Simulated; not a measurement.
## LiIn: single-point calculation

- system: LiIn (Fd-3m, 4 atoms in the cell)
- method: DFT PBE, spin-orbit coupling, plane waves, PAW

The structure derives from an entry of the Crystallography Open Database. It belongs to a series of runs on one base structure; here: spin-orbit coupling: topological invariants. Figures and captions count atoms from 1; the log counts them from 0 in places.

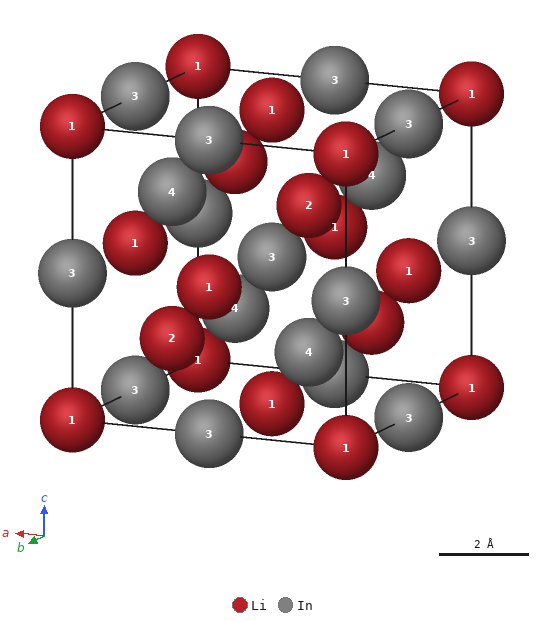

Figure 1. The structure (spheres-only view of the cell 4 times as large as that of the calculation, set on its symmetry axes, seen at an oblique angle; atoms are numbered from 1 in the order of the input).

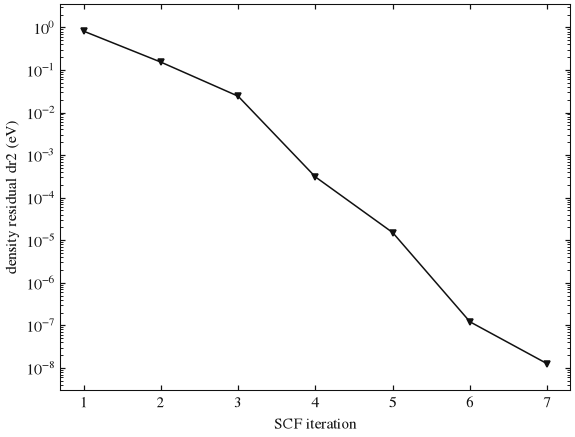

Figure 2. Convergence of the self-consistent field: density residual dr2 against the SCF iteration. The residual falls at every step.

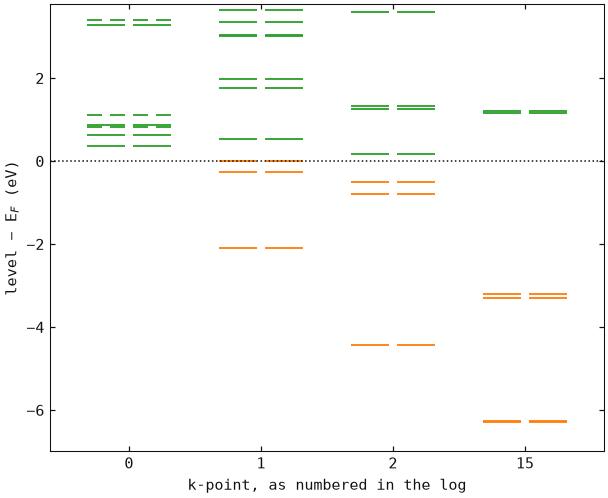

Figure 3. Kohn–Sham levels near the Fermi level (dotted) at the few k-points that the log prints; levels within 0.02 eV of each other stand side by side. The system is metallic on the full mesh.

The input that produced these results follows, with the program's output.

**The input**
```yaml
crystal:
  lattice:
    - [0.0, 3.3930003053, 3.3930003053]
    - [3.3930003053, 0.0, 3.3930003053]
    - [3.3930003053, 3.3930003053, 0.0]
  atoms:
    - { symbol: Li, position: [0.0, 0.0, 0.0] }
    - { symbol: Li, position: [0.25, 0.25, 0.25] }
    - { symbol: In, position: [0.5, 0.5, 0.5] }
    - { symbol: In, position: [0.75, 0.75, 0.75] }
basis:
  ecutwfc: 420
  ecutrho_ratio: 4
kpoints:
  mp_grid: { grid: [6, 6, 6] }
hamiltonian:
  xc: pbe
scf:
  occupations: { method: gaussian, width: 0.05 }
output:
  forces: true
  stress: true
  eigenvalues: true
  populations: true
  topological_invariants: true
magnetization:
  noncollinear: true
  spin_orbit: true
```

Command:
```bash
dft run input.yaml --threads 8 --pin off --max-ram 15360MiB --backend cpu --events-out ev --progress --plain --runs-dir out
```

**The program's output**
```
band count auto-derived: 48 (N_el = 32.0; filled up to band 32; 40 without output.topological_invariants, output.pair_interaction, output.eigenstates.de_dk, output.active_space.bands or, under a hybrid functional, output.transmission)
Engine: dft, x86_64-unknown-linux-gnu
Pseudopotentials: kind: paw_fr
Pseudopotential: Li, paw_fr, valence charge 3, recommended cutoff 420 eV (normal), Li.paw#standard-fr
Pseudopotential: In, paw_fr, valence charge 13, recommended cutoff 420 eV (normal), In.paw#standard-fr
Functional definition: PBE
  parameter kappa = 0.804
  parameter beta = 0.06672455060314922
  exchange = pbe_x(kappa = kappa, mu = beta*pi^2/3)
  correlation = pbe_c(beta = beta)
non-collinear run that drives no moment, with spin-orbit: no starting moment large enough to seed its density (crystal.atoms[].spin), no starting occupations that ask for one, no magnetisation constraint and no magnetic field, so the semilocal B_xc is pinned to zero
Crystal: 4 atoms, lattice volume = 78.124 Å³
Basis set: ecut = 420 eV, 1471 PW (Γ), exchange–correlation on 72×72×72 points (8 copies of the dense FFT grid, shifted against one another)
Bands: 48, of which v1, the nominal top of the filled ones, is band 32 counted from 1 (31 counted from 0)
Symmetry: 48 space group operations + 48 with time reversal
Magnetic group: BNS 227.129 (UNI 1631), of the structure as read, at distance tolerance 4.3e-5 Å
k-points: 16 of 216
Projection manifold: j_resolved (fully-relativistic pseudo-atomic orbitals)
Non-local potential: Li, projectors of the file, l = 0: 3, l = 1: 4, l = 2: 2
Non-local potential: In, projectors of the file, l = 0: 2, l = 1: 4, l = 2: 4, l = 3: 4
PAW form: soft (Blöchl's): semilocal exchange-correlation on the pseudo side does not see the compensation charge
PAW one-centre angular grid: Li, 110 points (default); XC on 64 Gauss nodes
PAW one-centre angular grid: In, 590 points (default); XC on 64 Gauss nodes
Initial density: superposition of atomic densities (chi_scale 0.1, normalization cell, long waves kept (reshape's long-wave potential 0.00 eV rms))
Initial wavefunctions: pseudopotential atomic-orbital guess
Functional: x = pbe(κ = 0.804, μ = 0.2195149727645171), c = pbe(β = 0.06672455060314922)
SCF iter   1: F=—  HF=-11610.233740 eV  |F-HF|=—  |Δ(HF+E_count)|=         —  Δρ=2.59e-2  dr2=8.18e-1  dr2_m=0.00e0 (ungated)  ethr=3.10e-3  |M|=0.00e0 ∫|m|=0.00e0 μB  |m|>n=0.0e0 m-floor=0.0e0 τ_xc=0.0e0  β_m=0.30  ⟨swp⟩=9.2  Hψ=2094  notcnv=0  defer=48
preconditioner: auto → none  [insulator: Δε(μ)=0.089 eV  Ē_g=15.311 eV  σ=0.050 eV  W_gap=0.51  n_scr=14 (ndim 8)  ℏωp=22.2 eV  f_vac=0.000  D(μ)=3.14/eV (n_scr^D=26)  ε∞_Penn≈3.1]
SCF iter   2: F=—  HF=-11609.935804 eV  |F-HF|=—  |Δ(HF+E_count)|=   2.98e-1  Δρ=1.64e-2  dr2=1.53e-1  dr2_m=0.00e0 (ungated)  ethr=2.56e-3  |M|=0.00e0 ∫|m|=0.00e0 μB  |m|>n=0.0e0 m-floor=0.0e0 τ_xc=0.0e0  β_m=0.41  ⟨swp⟩=3.1  Hψ=724  notcnv=0  defer=150
SCF iter   3: F=—  HF=-11609.911289 eV  |F-HF|=—  |Δ(HF+E_count)|=   2.45e-2  Δρ=8.33e-3  dr2=2.42e-2  dr2_m=0.00e0 (ungated)  ethr=4.78e-4  |M|=0.00e0 ∫|m|=0.00e0 μB  |m|>n=0.0e0 m-floor=0.0e0 τ_xc=0.0e0  β_m=0.67  ⟨swp⟩=3.1  Hψ=608  notcnv=0  defer=150
SCF iter   4: F=—  HF=-11609.915522 eV  |F-HF|=—  |Δ(HF+E_count)|=   4.23e-3  Δρ=4.75e-4  dr2=3.07e-4  dr2_m=0.00e0 (ungated)  ethr=7.57e-5  |M|=0.00e0 ∫|m|=0.00e0 μB  |m|>n=0.0e0 m-floor=0.0e0 τ_xc=0.0e0  β_m=0.62  ⟨swp⟩=2.0  Hψ=355  notcnv=0  defer=150
SCF iter   5: F=—  HF=-11609.915409 eV  |F-HF|=—  |Δ(HF+E_count)|=   1.13e-4  Δρ=1.22e-4  dr2=1.51e-5  dr2_m=0.00e0 (ungated)  ethr=9.59e-7  |M|=0.00e0 ∫|m|=0.00e0 μB  |m|>n=0.0e0 m-floor=0.0e0 τ_xc=0.0e0  β_m=0.81  ⟨swp⟩=2.0  Hψ=373  notcnv=0  defer=150
SCF iter   6: F=—  HF=-11609.915435 eV  |F-HF|=—  |Δ(HF+E_count)|=   2.58e-5  Δρ=1.30e-5  dr2=1.21e-7  dr2_m=0.00e0 (ungated)  ethr=4.72e-8  |M|=0.00e0 ∫|m|=0.00e0 μB  |m|>n=0.0e0 m-floor=0.0e0 τ_xc=0.0e0  β_m=0.90  ⟨swp⟩=2.0  Hψ=425  notcnv=0  defer=150
SCF iter   7: F=-11609.915435 eV  HF=-11609.915435 eV  |F-HF|=1.59e-8  |Δ(HF+E_count)|=   6.02e-8  Δρ=4.50e-6  dr2=1.25e-8  dr2_m=0.00e0 (ungated)  ethr=3.13e-10  |M|=0.00e0 ∫|m|=0.00e0 μB  |m|>n=0.0e0 m-floor=0.0e0 τ_xc=0.0e0  ⟨swp⟩=11.2  Hψ=1920  notcnv=0
Converged-ψ floor refinement (derivative, response, wavefunction or occupation consumer): ⟨swp⟩=9.2  Hψ=3253  notcnv=0
SCF 1 converged in 7 iterations: F = -11609.915435 eV  dr2 = 1.25e-8
  greatest PAW one-centre occupation: 1.000 electrons in one spin orbital (limit 2), on the Li atom at site 1 (counted from 0), in its partial waves of l = 0
NSCF: frozen V_eff on 28 k-points
SCF converged after 7 iterations
Magnetization: |M| = 0.0000 μB,  M = (+0.0000, +0.0000, +0.0000) μB
Absolute magnetization: 0.0000 μB (∫|m|)
  site 0: m = (+0.0000, +0.0000, +0.0000) μB, |m| = 0.0000 μB  (R = 1.21 Å)
  site 1: m = (+0.0000, +0.0000, +0.0000) μB, |m| = 0.0000 μB  (R = 1.21 Å)
  site 2: m = (+0.0000, +0.0000, +0.0000) μB, |m| = 0.0000 μB  (R = 1.21 Å)
  site 3: m = (+0.0000, +0.0000, +0.0000) μB, |m| = 0.0000 μB  (R = 1.21 Å)
Free energy (F): -11609.915435 eV
Harris-Foulkes:  -11609.915435 eV  (|F-HF|=1.59e-8)
Internal energy: -11609.912494 eV  (E = F + TS)
E sigma→0 (E₀):  -11609.913964 eV
Entropy (-TS):   -0.002941 eV (-0.735 meV/atom)
Fermi energy:    8.532044 eV
--- Per-component energies (eV) ---
  E_band       = -251.504796
  E_kinetic    = 531.187684
  E_local      = -2711.845742  (includes V_loc(G=0)·N_el)
  E_nonlocal   = 665.451578
  E_hartree    = 1061.289923
  E_xc         = -453.543923
  E_vxc        = -228.229712  (∫ρ·V_xc dr)
  E_paw        = -8354.711225  (= ΣΔE_a)
  E_vpaw       = -630.642098  (= ΣTr[D̂ρ^β])
  E_aug_tail   = 0.000079  (compensation charges beyond the density's cutoff)
  E_ewald      = -2347.740868
  E_smearing   = -0.002941  (= −TS)
  E_closure    = -0.000000  (closes the sum)
  Σ components = -11609.915435   (vs F -11609.915435, Δ=0.00e0)
--- Forces (eV/Å), atoms counted from 1 ---
  atom   1  Li     0.00000000     0.00000000    -0.00000000
  atom   2  Li     0.00000000    -0.00000000    -0.00000000
  atom   3  In     0.00000000    -0.00000000    -0.00000000
  atom   4  In     0.00000000    -0.00000000    -0.00000000
  max |Σ_I F_I| component: 2.13e-16 eV/Å
--- Stress (GPa, compression-positive) ---
        1.513120       0.000000      -0.000000
        0.000000       1.513120       0.000000
        0.000000       0.000000       1.513120
  P = ⅓ Tr σ = 1.5131 GPa (15.131 kbar)
--- Band table (eV; the first three rows and the last of 16) ---
  k-point 0: bands = ["-39.0402", "-39.0402", "-39.0213", "-39.0213", "-7.1108", "-7.1108", "-7.1108", "-7.1108", "-7.0203", "-7.0203", "-7.0203", "-7.0203", "-6.4066", "-6.4066", "-6.1679", "-6.1679", "-6.1679", "-6.1679", "-6.0569", "-6.0569", "-6.0569", "-6.0569", "-5.9828", "-5.9828", "-0.7636", "-0.7636", "8.9016", "8.9016", "9.1707", "9.1707", "9.3517", "9.3517", "9.3517", "9.3517", "9.4067", "9.4067", "9.6528", "9.6528", "9.6528", "9.6528", "11.8199", "11.8199", "11.9331", "11.9331", "11.9331", "11.9331", "12.3670", "12.3670"]
  k-point 1: bands = ["-39.0392", "-39.0392", "-39.0222", "-39.0222", "-7.1145", "-7.1145", "-7.1034", "-7.1034", "-7.0272", "-7.0272", "-7.0146", "-7.0146", "-6.3843", "-6.3843", "-6.1968", "-6.1968", "-6.1736", "-6.1736", "-6.0469", "-6.0469", "-6.0408", "-6.0408", "-5.9894", "-5.9894", "-0.5175", "-0.5175", "6.4267", "6.4267", "8.2753", "8.2753", "8.5338", "8.5338", "9.0682", "9.0682", "10.2882", "10.2882", "10.5116", "10.5116", "11.5437", "11.5437", "11.5778", "11.5778", "11.8950", "11.8950", "12.1649", "12.1649", "13.6174", "13.6174"]
  k-point 2: bands = ["-39.0369", "-39.0369", "-39.0245", "-39.0245", "-7.1187", "-7.1187", "-7.0863", "-7.0863", "-7.0421", "-7.0421", "-7.0070", "-7.0070", "-6.3400", "-6.3400", "-6.2417", "-6.2417", "-6.1822", "-6.1822", "-6.0292", "-6.0292", "-6.0213", "-6.0213", "-6.0040", "-6.0040", "0.1771", "0.1771", "4.1047", "4.1047", "7.7442", "7.7442", "8.0256", "8.0256", "8.6951", "8.6951", "9.7879", "9.7879", "9.8608", "9.8608", "12.1244", "12.1244", "13.0150", "13.0150", "13.1596", "13.1596", "13.9345", "13.9345", "16.9721", "16.9721"]
  k-point 15: bands = ["-39.0307", "-39.0307", "-39.0307", "-39.0307", "-7.1145", "-7.1145", "-7.1026", "-7.1026", "-7.0328", "-7.0328", "-6.9936", "-6.9936", "-6.3033", "-6.3033", "-6.2299", "-6.2299", "-6.1765", "-6.1765", "-6.1480", "-6.1480", "-6.0087", "-6.0087", "-5.9346", "-5.9346", "2.2306", "2.2306", "2.2675", "2.2675", "5.2254", "5.2254", "5.3177", "5.3177", "9.6864", "9.6864", "9.7400", "9.7400", "12.7414", "12.7414", "12.7660", "12.7660", "15.5676", "15.5676", "15.6163", "15.6163", "16.4700", "16.4700", "16.5109", "16.5109"]
--- Löwdin populations: 4 sites ---
  site symbol       q [e]
     0     Li      2.2757
     1     Li      2.2757
     2     In     13.6540
     3     In     13.6540
  spilling = 0.004397 (of n_electrons = 32.000000)
--- Topological invariants of the lowest 32 bands, as many as the electrons (of this functional, at the state reached) ---
  no Z2 indices: the filled and the empty bands touch
  bands 32 and 33 are not found separated in these cells of the mesh, within one of each symmetry-equivalent set of those that the search began with, neighbours on one line: 2
    smallest gap kept 0 eV, known to 5.0e-4 eV, at k = (0.0000, 0.0000, 1.0000) in reciprocal vectors, cells: 2
  smallest direct gap kept (no minimum is searched for): 0 eV, known to 5.0e-4 eV, at k = (0.0000, 0.0000, 0.0000) in reciprocal vectors
  plane       ν
  k1 = 0      –   in a cell that reaches it, or an image of one, bands 32 and 33 touch: smallest gap kept 0 eV, known to 5.0e-4 eV, at k = (0.0000, 0.0000, 0.0000) in reciprocal vectors
  k1 = 1/2    0
  k2 = 0      –   in a cell that reaches it, or an image of one, bands 32 and 33 touch: smallest gap kept 0 eV, known to 5.0e-4 eV, at k = (0.0000, 0.0000, 0.0000) in reciprocal vectors
  k2 = 1/2    0
  k3 = 0      –   in a cell that reaches it, or an image of one, bands 32 and 33 touch: smallest gap kept 0 eV, known to 5.0e-4 eV, at k = (0.0000, 0.0000, 0.0000) in reciprocal vectors
  k3 = 1/2    0
```

**File populations.tsv**
```
# site	symbol	l	j	q
# orbitals = lowdin
# n_electrons = 32.000000
# spilling = 0.004397
0	Li	0_1S	0.5	1.951570
0	Li	0_2S	0.5	0.324113
1	Li	0_1S	0.5	1.951570
1	Li	0_2S	0.5	0.324113
2	In	0_5S	0.5	1.090546
2	In	1_5P	0.5	0.897513
2	In	1_5P	1.5	1.686952
2	In	2_4D	1.5	3.992266
2	In	2_4D	2.5	5.986689
3	In	0_5S	0.5	1.090546
3	In	1_5P	0.5	0.897513
3	In	1_5P	1.5	1.686952
3	In	2_4D	1.5	3.992266
3	In	2_4D	2.5	5.986689
```

**Results in brief**

```csv
quantity,value
outcome,converged
space group (tolerance 0.01 Å),Fd-3m (227)
electrons treated,32
free energy,−11609.9154 eV
Fermi energy,8.532 eV
gap on the k-point mesh,none (metallic)
net moment of the cell,0.00 μB
integrated absolute moment,0.00 μB
pressure,1.51 GPa
largest force (length of the vector),under 0.001 eV/Å
hardware,"8 threads of AMD EPYC (Zen 3), 32 GiB of memory available, shared host"
wall time,43 s (CPU time 4.9 min)
peak memory,1.1 GiB
```
